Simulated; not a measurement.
# TiO: properties at the relaxed cell

Aim: for TiO, see how the gap depends on the functional.

Program: an electronic-structure code. Level of theory: DFT PBE, scalar-relativistic, plane waves, PAW. These are calculated values, not measurements.

1 further run of the same task is left out (set aside as unsound or not needed).

## Step 1: The structure to begin with

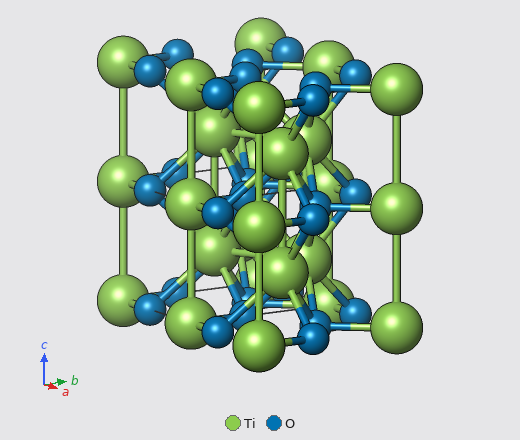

The starting structure, seen slightly off an axis (titanium green, oxygen blue). 2×1×2 cells are drawn. Atoms on the faces are drawn again on the opposite ones.

Structure file:

```
CELL_PARAMETERS angstrom
5.01764 0.00000 0.00000
-2.50882 4.34540 0.00000
0.00000 0.00000 2.87420
ATOMIC_POSITIONS crystal
Ti 0.66667 0.33333 0.50000
Ti 0.33333 0.66667 0.50000
Ti 0.00000 0.00000 0.00000
O 0.60658 0.60658 0.00000
O 0.39342 0.00000 0.00000
O 0.00000 0.39342 0.00000
```

It goes back to an entry of the Materials Project, which need not be the stable form.

It is the result of an earlier relaxation at this level (volume 10.44 Å³/atom; gap on the mesh: none (metal)).

## Step 2: The same geometry with r2SCAN

Input file input.yaml:

```yaml
crystal:
  lattice:
    - [5.0176385912, 0.0, 0.0]
    - [-2.5088192956, 4.345402487, 0.0]
    - [0.0, 0.0, 2.8742045076]
  atoms:
    - { symbol: Ti, position: [0.6666666667, 0.3333333333, 0.5], spin: 1.0 }
    - { symbol: Ti, position: [0.3333333333, 0.6666666667, 0.5], spin: 1.0 }
    - { symbol: Ti, position: [0.0, 0.0, 0.0], spin: 1.0 }
    - { symbol: O, position: [0.6065794388, 0.6065794388, 0.0] }
    - { symbol: O, position: [0.3934205612, 0.0, 0.0] }
    - { symbol: O, position: [0.0, 0.3934205612, 0.0] }
basis:
  ecutwfc: 500
kpoints:
  mp_grid: { grid: [12, 12, 12] }
  band_path:
    path:
      - [[0.0, 0.0, 0.0], [0.5, 0.0, 0.0], [0.33333333, 0.33333333, 0.0], [0.0, 0.0, 0.0], [0.0, 0.0, 0.5], [0.5, 0.0, 0.5], [0.33333333, 0.33333333, 0.5], [0.0, 0.0, 0.5]]
      - [[0.5, 0.0, 0.5], [0.5, 0.0, 0.0]]
      - [[0.33333333, 0.33333333, 0.5], [0.33333333, 0.33333333, 0.0]]
    npoints: 14
hamiltonian:
  xc: r2scan
scf:
  occupations: { method: gaussian, width: 0.1 }
  n_extra_bands: 15
output:
  forces: true
  stress: true
  eigenvalues: true
  populations: true
  dos: { projected: true, de: 0.02, nscf_kmesh: { grid: [18, 18, 18] } }
  bader: true
  write_density: true
  write_potential: true
  elf: true
  volumetric_format: npy
magnetization:
  spin_polarized: true
```

Started as:

```
dft run input.yaml --threads 1 --pin off --max-ram 2560MiB --backend cpu --events-out ev --progress --plain --runs-dir out
```

Standard output:

```text
Warning: RAYON_NUM_THREADS=1 ignored (pool sized by the plan → 1); use --threads N
scf.n_extra_bands = 15 over 27 filled bands (N_el = 54.0): the run solves 42 bands
Engine: dft, x86_64-unknown-linux-gnu
Pseudopotentials: kind: paw
Pseudopotential: Ti, paw, valence charge 12, recommended cutoff 500 eV (meta_gga), Ti.paw
Pseudopotential: O, paw, valence charge 6, recommended cutoff 500 eV (meta_gga), O.paw
Functional definition: r2SCAN
  parameter k0 = 0.174
  parameter k1 = 0.065
  parameter a1 = 4.9479
  exchange = r2scan_x(k0 = k0, k1 = k1, a1 = a1)
  correlation = r2scan_c
Crystal: 6 atoms, lattice volume = 62.668 Å³
Basis set: ecut = 500 eV, 1565 PW (Γ), exchange–correlation on 160×160×96 points (64 copies of the dense FFT grid, shifted against one another)
Bands: 42, of which v1, the nominal top of the filled ones, is band 27 counted from 1 (26 counted from 0)
Symmetry: 12 space group operations
Space group: P-62m (ITA 189), of the structure as read, at distance tolerance 4.0e-5 Å
Magnetic group: BNS 189.221 (UNI 1451), of the structure as read, at distance tolerance 4.0e-5 Å
k-points: 133 of 1728 (time reversal used)
Non-local potential: Ti, projectors of the file, l = 0: 3, l = 1: 2, l = 2: 3, l = 3: 1
Non-local potential: O, projectors of the file, l = 0: 2, l = 1: 2, l = 2: 1
PAW form: soft (Blöchl's): semilocal exchange-correlation on the pseudo side does not see the compensation charge
PAW frozen core: Ti, regenerated for the run's functional (the file was generated under x = pbe(κ = 0.804, μ = 0.2195149727645171), c = pbe(β = 0.06672455060314922))
PAW frozen core: O, regenerated for the run's functional (the file was generated under x = pbe(κ = 0.804, μ = 0.2195149727645171), c = pbe(β = 0.06672455060314922))
PAW one-centre angular grid: Ti, 590 points (default); XC on 160 Gauss nodes
PAW one-centre angular grid: O, 302 points (default); XC on 160 Gauss nodes
Initial density: superposition of atomic densities (chi_scale 0.1, normalization cell, long waves kept (reshape's long-wave potential 0.02 eV rms))
Starting moments: Σ|m| = 3 μB on 3 of 6 sites
Initial wavefunctions: pseudopotential atomic-orbital guess
Functional: x = r2scan, c = r2scan; τ floored in thin density (d = 2e-4 eV/Å³)
SCF iter   1: F=—  HF=-9225.678475 eV  |F-HF|=—  |Δ(HF+E_count)|=         —  Δρ=4.48e-2 (↑4.44e-2 ↓4.48e-2)  dr2=2.33e0  dr2_τ=7.87e-2  dr2_m=6.57e-1  M=0.684 μB ∫|m|=1.195 μB  β_m=0.39  ethr=3.10e-3  ⟨swp⟩=5.5  Hψ=43910  notcnv=0
Mixer restart at iter 1: flushing history
preconditioner: auto → Kerker (q_TF=auto, 2.661 Å⁻¹)  [metal: Δε(μ)=0.004 eV  Ē_g=12.092 eV  σ=0.100 eV  W_gap=0.02  n_scr=26 (ndim 8)  ℏωp=25.7 eV  f_vac=0.000  D(μ)=2.44/eV (n_scr^D=26)]
spin=Collinear: Kerker preconditioning applied to the charge; magnetization (m = ρ↑ − ρ↓) channel mixes plain (no charge-response kernel on spin).
SCF iter   2: F=—  HF=-9226.729704 eV  |F-HF|=—  |Δ(HF+E_count)|=    1.05e0  Δρ=3.34e-2 (↑3.06e-2 ↓3.34e-2)  dr2=1.26e0  dr2_τ=1.30e-2  dr2_m=3.53e-1  M=0.466 μB ∫|m|=0.972 μB  β_m=0.36  ethr=3.10e-3  ⟨swp⟩=2.0  Hψ=15289  notcnv=0  defer=1878  κ⁻¹=1.0e0(r=1)
SCF iter   3: F=—  HF=-9227.655921 eV  |F-HF|=—  |Δ(HF+E_count)|=   9.26e-1  Δρ=1.31e-2 (↑1.00e-2 ↓1.31e-2)  dr2=2.56e-1  dr2_τ=3.50e-3  dr2_m=3.28e-2  M=0.133 μB ∫|m|=0.514 μB  β_m=0.30  ethr=2.32e-3  ⟨swp⟩=2.2  Hψ=13907  notcnv=0  defer=1878  κ⁻¹=7.5e-2(r=2)
SCF iter   4: F=—  HF=-9227.853499 eV  |F-HF|=—  |Δ(HF+E_count)|=         —  Δρ=9.08e-3 (↑9.08e-3 ↓7.62e-3)  dr2=8.50e-2  dr2_τ=1.27e-3  dr2_m=1.92e-2  M=0.004 μB ∫|m|=0.187 μB  β_m=0.30  ethr=4.75e-4  ⟨swp⟩=2.0  Hψ=15276  notcnv=0  defer=1955
Mixer restart at iter 4: flushing history
SCF iter   5: F=—  HF=-9227.880693 eV  |F-HF|=—  |Δ(HF+E_count)|=   2.72e-2  Δρ=7.00e-3 (↑7.00e-3 ↓6.11e-3)  dr2=5.52e-2  dr2_τ=6.72e-4  dr2_m=1.18e-2  M=0.004 μB ∫|m|=0.154 μB  β_m=0.32  ethr=1.57e-4  ⟨swp⟩=2.0  Hψ=13170  notcnv=0  defer=1956  κ⁻¹=1.0e0(r=1)
SCF iter   6: F=—  HF=-9227.921098 eV  |F-HF|=—  |Δ(HF+E_count)|=   4.04e-2  Δρ=2.02e-3 (↑1.99e-3 ↓2.02e-3)  dr2=1.02e-2  dr2_τ=7.43e-5  dr2_m=5.22e-4  M=0.002 μB ∫|m|=0.051 μB  β_m=0.36  ethr=1.02e-4  ⟨swp⟩=2.0  Hψ=19760  notcnv=0  defer=1956  κ⁻¹=3.3e-3(r=2)
SCF iter   7: F=—  HF=-9227.920475 eV  |F-HF|=—  |Δ(HF+E_count)|=   6.23e-4  Δρ=9.55e-4 (↑9.55e-4 ↓7.36e-4)  dr2=1.66e-3  dr2_τ=1.84e-5  dr2_m=6.91e-5  M=0.001 μB ∫|m|=0.025 μB  β_m=0.30  ethr=1.89e-5  ⟨swp⟩=2.2  Hψ=15172  notcnv=0  defer=1954  κ⁻¹=9.3e-4(r=3)
SCF iter   8: F=—  HF=-9227.920758 eV  |F-HF|=—  |Δ(HF+E_count)|=   2.82e-4  Δρ=6.83e-4 (↑6.83e-4 ↓5.19e-4)  dr2=7.63e-4  dr2_τ=1.23e-5  dr2_m=8.71e-6  M=0.000 μB ∫|m|=0.010 μB  β_m=0.31  ethr=3.08e-6  ⟨swp⟩=2.6  Hψ=14460  notcnv=0  defer=1941  κ⁻¹=9.0e-4(r=4)
[... 1 line left out ...]
SCF iter  10: F=—  HF=-9227.921899 eV  |F-HF|=—  |Δ(HF+E_count)|=   6.55e-4  Δρ=2.35e-4 (↑2.35e-4 ↓1.34e-4)  dr2=1.38e-4  dr2_τ=7.53e-7  dr2_m=3.99e-6  M=0.000 μB ∫|m|=0.004 μB  β_m=0.31  ethr=1.03e-6  ⟨swp⟩=2.0  Hψ=15966  notcnv=0  defer=1943  κ⁻¹=4.5e-5(r=6)
SCF iter  11: F=—  HF=-9227.921891 eV  |F-HF|=—  |Δ(HF+E_count)|=   8.23e-6  Δρ=9.79e-5 (↑9.76e-5 ↓9.79e-5)  dr2=1.15e-5  dr2_τ=1.34e-7  dr2_m=3.37e-6  M=0.000 μB ∫|m|=0.002 μB  β_m=0.30  ethr=2.56e-7  ⟨swp⟩=2.5  Hψ=15590  notcnv=0  defer=1937  κ⁻¹=2.8e-5(r=7)
SCF iter  12: F=—  HF=-9227.921902 eV  |F-HF|=—  |Δ(HF+E_count)|=   1.14e-5  Δρ=9.92e-5 (↑5.80e-5 ↓9.92e-5)  dr2=2.30e-5  dr2_τ=1.76e-7  dr2_m=7.49e-7  M=0.000 μB ∫|m|=0.001 μB  β_m=0.33  ethr=2.13e-8  ⟨swp⟩=2.0  Hψ=15638  notcnv=0  defer=1934  κ⁻¹=4.2e-6(r=8)
SCF iter  13: F=—  HF=-9227.921904 eV  |F-HF|=—  |Δ(HF+E_count)|=   1.61e-6  Δρ=3.64e-5 (↑3.64e-5 ↓2.67e-5)  dr2=9.97e-7  dr2_τ=2.27e-8  dr2_m=2.51e-7  M=-0.000 μB ∫|m|=0.001 μB  β_m=0.30  ethr=2.13e-8  ⟨swp⟩=2.2  Hψ=15593  notcnv=0  defer=1931  κ⁻¹=2.4e-6(r=8)
SCF iter  14: F=—  HF=-9227.921905 eV  |F-HF|=—  |Δ(HF+E_count)|=   8.84e-7  Δρ=1.65e-5 (↑1.00e-5 ↓1.65e-5)  dr2=6.57e-7  dr2_τ=4.28e-9  dr2_m=2.93e-8  M=-0.000 μB ∫|m|=0.001 μB  β_m=0.30  ethr=1.85e-9  ⟨swp⟩=2.0  Hψ=17583  notcnv=0  defer=1931  κ⁻¹=3.3e-5(r=8)
SCF iter  15: F=—  HF=-9227.921905 eV  |F-HF|=—  |Δ(HF+E_count)|=   4.75e-8  Δρ=6.96e-6 (↑5.32e-6 ↓6.96e-6)  dr2=4.56e-8  dr2_τ=1.06e-9  dr2_m=6.87e-9  M=0.000 μB ∫|m|=0.000 μB  β_m=0.30  ethr=1.22e-9  ⟨swp⟩=1.7  Hψ=11450  notcnv=0  defer=1931  κ⁻¹=3.0e-6(r=8)
SCF iter  16: F=—  HF=-9227.921905 eV  |F-HF|=—  |Δ(HF+E_count)|=   5.07e-8  Δρ=6.10e-6 (↑6.10e-6 ↓4.37e-6)  dr2=1.26e-7  dr2_τ=8.44e-10  dr2_m=1.59e-9  M=0.000 μB ∫|m|=0.000 μB  β_m=0.32  ethr=8.45e-11  ⟨swp⟩=2.0  Hψ=17747  notcnv=0  defer=1931  κ⁻¹=4.4e-6(r=8)
SCF iter  17: F=—  HF=-9227.921905 eV  |F-HF|=—  |Δ(HF+E_count)|=   6.08e-9  Δρ=1.29e-6 (↑1.29e-6 ↓1.19e-6)  dr2=6.02e-10  dr2_τ=2.82e-11  dr2_m=6.26e-10  M=0.000 μB ∫|m|=0.000 μB  β_m=0.57  ethr=8.45e-11  ⟨swp⟩=2.0  Hψ=14174  notcnv=0  defer=1930  κ⁻¹=6.8e-7(r=8)
SCF iter  18: F=—  HF=-9227.921905 eV  |F-HF|=—  |Δ(HF+E_count)|=   2.98e-9  Δρ=6.67e-7 (↑6.67e-7 ↓5.03e-7)  dr2=2.27e-10  dr2_τ=9.05e-12  dr2_m=1.17e-10  M=0.000 μB ∫|m|=0.000 μB  β_m=0.31  ethr=1.12e-12  ⟨swp⟩=2.0  Hψ=17031  notcnv=0  defer=1930  κ⁻¹=6.3e-7(r=8)
SCF iter  19: F=-9227.921905 eV  HF=-9227.921905 eV  |F-HF|=8.00e-11  |Δ(HF+E_count)|=  1.84e-10  Δρ=4.86e-7 (↑3.33e-7 ↓4.86e-7)  dr2=3.36e-10  dr2_τ=4.71e-12  dr2_m=3.38e-11  M=0.000 μB ∫|m|=0.000 μB  ethr=1.00e-12  ⟨swp⟩=9.1  Hψ=54856  notcnv=0
SCF 1 converged in 19 iterations: F = -9227.921905 eV  dr2 = 3.36e-10
WARN: the starting moments were not kept: the SCF closed with an absolute magnetisation of 3.2e-5 μB, where they sum to 3 μB in size (3 sites). That is at most 0.1 of that sum. Measured as dr2_m measures the in/out step, that magnetisation stands 1.4e-10 eV from none, at or under the dr2_threshold of 1.0e-7 eV: it is no larger than a step whose dr2_m would equal this threshold. The system may hold no moment; this SCF shows only that its start led to no more than that. To try another start: raise the starting moments (crystal.atoms[].spin, magnetization.per_species, magnetization.initial_magnetization, or on a non-collinear deck that types none of these the spinor_matrix: blocks that start its atoms; where the total moment is fixed, keep their sum and leave initial_magnetization as it is; typed ones take the place of any that the run laid by itself, positive ones on a crystal's lanthanoids without a Hubbard term where scf.initial_density.shell_occupations: [] is typed) or, if the notice of its spin-set hold's release reads "site moments contracting" or "site moments show no strong build", lengthen the hold (scf.mixing.spin_hold: { on: { confirm: 4 } }). Each may lead to a state that holds a moment. A second SCF, from the converged charge density, with the starting moments and any scf.initial_density.shell_occupations laid on it anew, would have followed, and was not run: the deck does not ask for one (magnetization.retry_lost_moments is false, the default). To let it run, set magnetization.retry_lost_moments: true and run the deck again, where that key's refused combinations let it; where memory then withholds it, that run's warning says so.
this state was not tested for a lower state beside it, because the mixer in use, unlike msr1, does not test its closes by its own steps (another_mixer; see scf.mixing.algorithm and scf.lower_state_search)
NSCF: frozen V_eff on 129 k-points
NSCF: frozen V_eff on 370 k-points
SCF converged after 19 iterations
Magnetization: 0.0000 μB (27.0000 up, 27.0000 down)
Absolute magnetization: 0.0000 μB (∫|ρ↑−ρ↓|, with the PAW one-centre terms)
Spin contamination: 0.0000 ħ² per cell (⟨S²⟩ above its minimum at these occupations)
Per-site moments (μB) at R_I (Å): [(5.956529951504588e-6, 0.8701019961663639), (5.956529951628255e-6, 0.8701019961663636), (-6.449860343660337e-6, 0.8142924035611716), (-7.369439300921474e-7, 0.8142924035611716), (-7.369439301272451e-7, 0.8142924035611717), (-7.369439301992361e-7, 0.8142924035611716)]
Free energy (F): -9227.921905 eV
Harris-Foulkes:  -9227.921905 eV  (|F-HF|=8.00e-11)
Internal energy: -9227.918846 eV  (E = F + TS)
E sigma→0 (E₀):  -9227.920376 eV
Entropy (-TS):   -0.003058 eV (-0.510 meV/atom)
Fermi energy:    15.855940 eV
--- Per-component energies (eV) ---
  E_band       = -428.731846
  E_kinetic    = 1355.728144
  E_local      = -3030.109386  (includes V_loc(G=0)·N_el)
  E_nonlocal   = 162.620989
  E_hartree    = 1203.611945
  E_xc         = -503.360652
  E_vxc        = -720.809481  (∫ρ·V_xc dr)
  E_paw        = -3650.201291  (= ΣΔE_a)
  E_vpaw       = -650.676025  (= ΣTr[D̂ρ^β])
  E_aug_tail   = 0.003251  (compensation charges beyond the density's cutoff)
  E_vtau       = 47.286925  (kinetic-family band-sum trace: ∫τ·v_τ [+ j·A + Jᵃ·Aᵃ] dr)
  E_ewald      = -4765.355653
  E_core_change = -0.856194  (= ΣΔE_core)
  E_smearing   = -0.003058  (= −TS)
  E_closure    = -0.000000  (closes the sum)
  Σ components = -9227.921905   (vs F -9227.921905, Δ=0.00e0)
--- Forces (eV/Å), atoms counted from 1 ---
  atom   1  Ti    -0.00000000    -0.00000000     0.00000000
  atom   2  Ti     0.00000000    -0.00000000     0.00000000
  atom   3  Ti    -0.00000000    -0.00000000     0.00000000
  atom   4  O      0.00711917     0.01233077     0.00000000
  atom   5  O     -0.01423835     0.00000000     0.00000000
  atom   6  O      0.00711917    -0.01233077     0.00000000
  max |Σ_I F_I| component: 1.63e-16 eV/Å
--- Stress (GPa, compression-positive) ---
       -4.463512      -0.000000       0.000000
        0.000000      -4.463512       0.000000
        0.000000       0.000000      -3.250040
  P = ⅓ Tr σ = -4.0590 GPa (-40.590 kbar)
--- Band table (eV; the first three rows and the last of 266) ---
  k-point 0 ↑: bands = ["-44.9003", "-44.8261", "-44.3696", "-20.3068", "-20.3068", "-20.0201", "-20.0201", "-19.9770", "-19.8923", "-19.7107", "-19.7107", "-19.1591", "-7.4816", "-6.0114", "-6.0114", "6.3047", "7.8981", "7.8981", "8.9180", "8.9180", "8.9809", "9.6546", "9.6546", "10.0171", "12.2459", "14.9397", "15.0266", "15.0266", "16.3858", "16.3858", "16.7266", "16.7266", "16.9375", "17.7408", "17.7408", "17.9379", "18.5803", "18.5803", "19.4512", "19.4512", "24.4351", "24.4351"]
[... 3 lines left out ...]
--- Löwdin populations: 6 sites ---
  site symbol       q [e]    m [muB]
     0     Ti     11.1391     0.0000
     1     Ti     11.1391     0.0000
     2     Ti     11.3256    -0.0000
     3      O      6.6946    -0.0000
     4      O      6.6946    -0.0000
     5      O      6.6946    -0.0000
  spilling = 0.005784 (of n_electrons = 54.000000)
--- Bader charges: 6 sites ---
  site symbol  charge [e]  shift [e]    m [muB]
     0     Ti      1.5016     0.0001     0.0000
     1     Ti      1.5016     0.0001     0.0000
     2     Ti      1.1661     0.0014     0.0000
     3      O     -1.3898     0.0004     0.0000
     4      O     -1.3898     0.0004     0.0000
     5      O     -1.3898     0.0004     0.0000
  estimated error of the sums over rays = 8.6e-4 e
```

Wall time 7.2 min (1 thread of Intel Xeon Platinum 8488C (Sapphire Rapids), shared host); peak memory 1.4 GiB.

By site:

```
atom  Löwdin electrons  Bader charge (e)  Bader volume (Å³)
 Ti1             11.14             +1.50               10.0
 Ti2             11.14             +1.50               10.0
 Ti3             11.33             +1.17               12.3
  O4              6.69             -1.39               10.1
  O5              6.69             -1.39               10.1
  O6              6.69             -1.39               10.1
```

The Löwdin counts miss 0.31 of the 54 electrons, which the atomic orbitals do not span, so they are no charges.

bands.tsv at the labelled points (eV, zero at the Fermi level; the bands nearest the Fermi level):

```
point  band 26 up  band 26 dn  band 27 up  band 27 dn  band 28 up  band 28 dn  band 29 up  band 29 dn
    Γ       -0.92       -0.92       -0.83       -0.83       -0.83       -0.83        0.53        0.53
    M       -2.11       -2.11       -1.79       -1.79        0.43        0.43        1.13        1.13
    K       -1.88       -1.88       -1.88       -1.88        0.49        0.49        1.06        1.06
    Γ       -0.92       -0.92       -0.83       -0.83       -0.83       -0.83        0.53        0.53
    A       -1.99       -1.99        0.52        0.52        1.20        1.20        1.20        1.20
    L       -1.50       -1.50       -0.57       -0.57        0.51        0.51        0.82        0.82
    H       -1.48       -1.48       -1.48       -1.48        1.27        1.27        1.27        1.27
    A       -1.99       -1.99        0.52        0.52        1.20        1.20        1.20        1.20
    L       -1.50       -1.50       -0.57       -0.57        0.51        0.51        0.82        0.82
    M       -2.11       -2.11       -1.79       -1.79        0.43        0.43        1.13        1.13
    H       -1.48       -1.48       -1.48       -1.48        1.27        1.27        1.27        1.27
    K       -1.88       -1.88       -1.88       -1.88        0.49        0.49        1.06        1.06
```

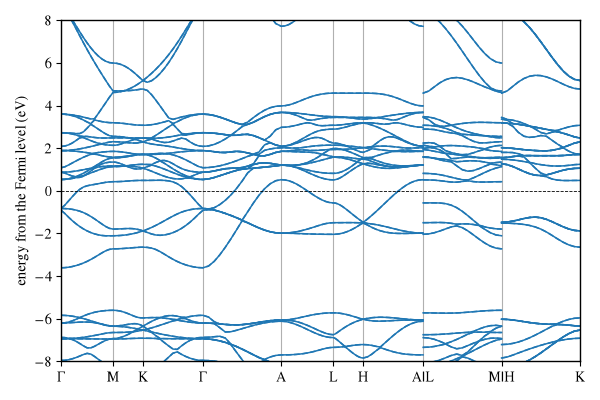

Bands along the path. Spin down is dashed. Deeper bands lie below the window drawn.

Counts of states by energy window (eV from the Fermi level), total and by projection:

| from | to | total | Ti 3d | O 2p |
| --- | --- | --- | --- | --- |
| -8 | -7 | 5.04 | 0.80 | 4.02 |
| -7 | -6 | 4.89 | 0.66 | 4.10 |
| -6 | -5 | 1.61 | 0.16 | 1.41 |
| -5 | -4 | 0.00 | 0.00 | 0.00 |
| -4 | -3 | 0.14 | 0.09 | 0.01 |
| -3 | -2 | 0.86 | 0.64 | 0.05 |
| -2 | -1 | 4.12 | 3.56 | 0.16 |
| -1 | 0 | 0.88 | 0.74 | 0.08 |
| 0 | 1 | 4.28 | 3.85 | 0.25 |
| 1 | 2 | 10.40 | 9.41 | 0.59 |
| 2 | 3 | 6.09 | 4.87 | 0.83 |
| 3 | 4 | 3.75 | 2.69 | 0.70 |
| 4 | 5 | 1.13 | 0.27 | 0.11 |

The solved bands begin to run out at 5.2 eV, so nothing above is shown.

A further 36 or so states lie below the table's range.

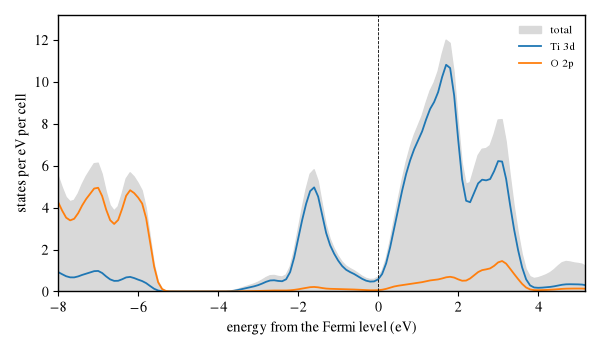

Total and projected density of states, smoothed over about 0.40 eV.

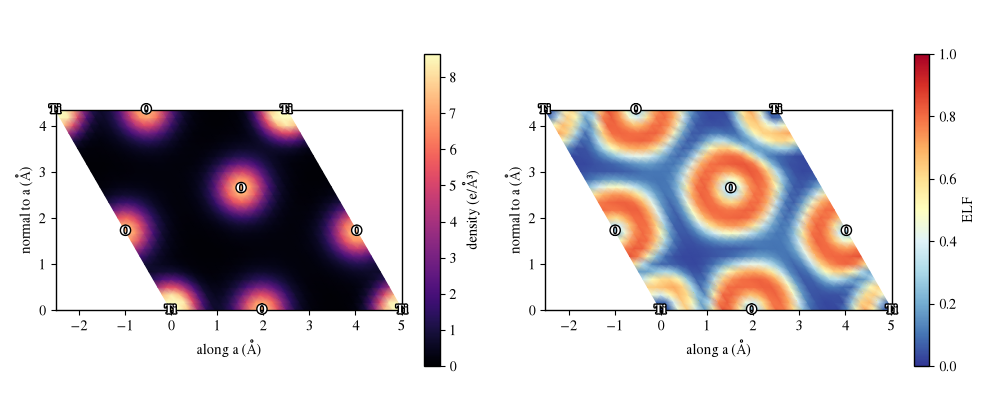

Density (left) and ELF (right) in a lattice plane of the grid's cell (edges 5.02 and 5.02 Å, at 0.000 of the third edge), which holds Ti and O. Only atoms in the plane are labelled; the density scale stops at 8.64 e/Å³. Both are smooth fields of the valence electrons: close to the nuclei they are not physical.

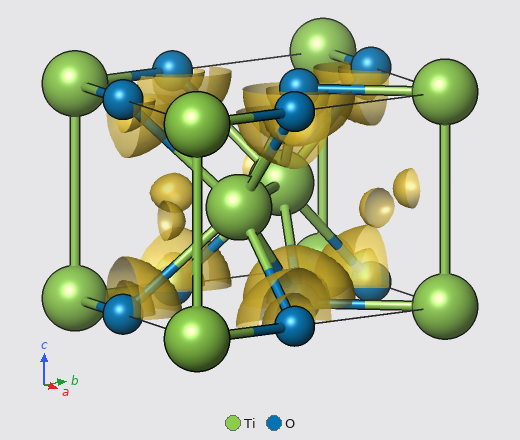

Surface of ELF = 0.76, drawn in one cell.

The highest ELF values outside the cores: 0.85 in the shell around O, 0.6 Å from O; 0.82 between the atoms, 1.9 Å from Ti.

[end of part 1 of 4]
